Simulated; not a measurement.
# Neighbours in ZnCl₂, shell by shell

ZnCl₂ in the tetragonal space group I4̄2d, a = 5.600 Å and c = 9.924 Å. This is the relaxed structure, by PBEsol.

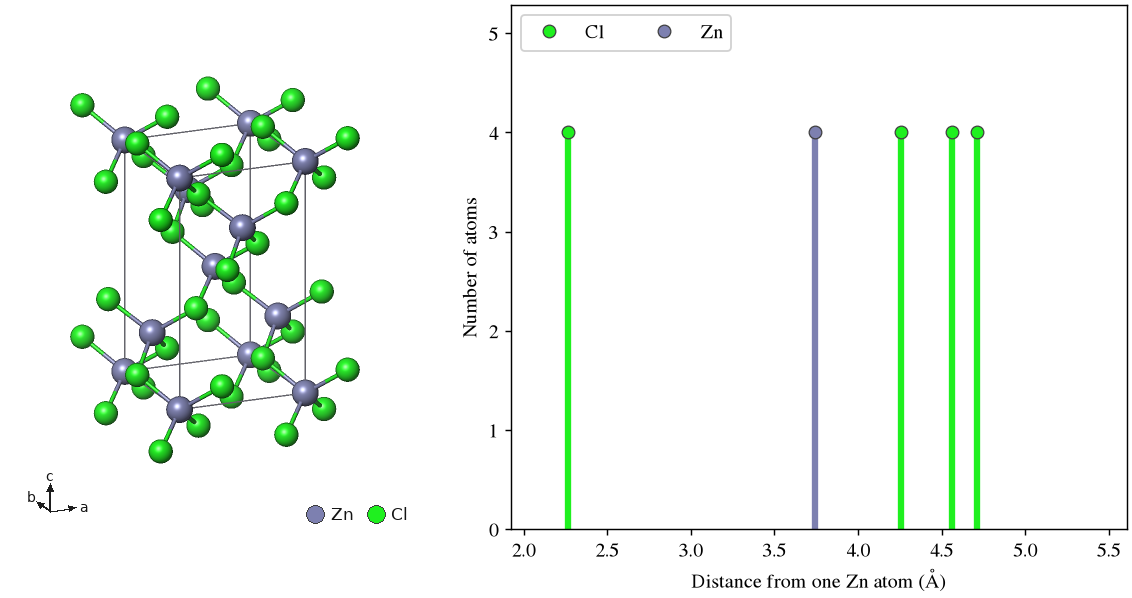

Counting outward from one Zn, the atoms come in shells: 4 Cl at 2.27 Å, 4 Zn at 3.74 Å, 4 Cl at 4.26 Å and 4 Cl at 4.56 Å. A pair distribution function has its peaks at these distances, each broadened by the atoms' motion. The nearest other Zn atoms lie 3.74 Å away, 1.65 times as far as the first shell.

| distance (Å) | element | atoms |
| --- | --- | --- |
| 2.266 | Cl | 4 |
| 3.741 | Zn | 4 |
| 4.257 | Cl | 4 |
| 4.562 | Cl | 4 |
| 4.709 | Cl | 4 |

Whether ZnCl₂ takes this structure at room conditions isn't tested here.

Cost of the run (cell relaxation, PBEsol, ZnCl2, 6 atoms, k-mesh 7×7×7, cutoff 420 eV): 12 s of wall time on 4 threads of Arm Neoverse V2, shared host.
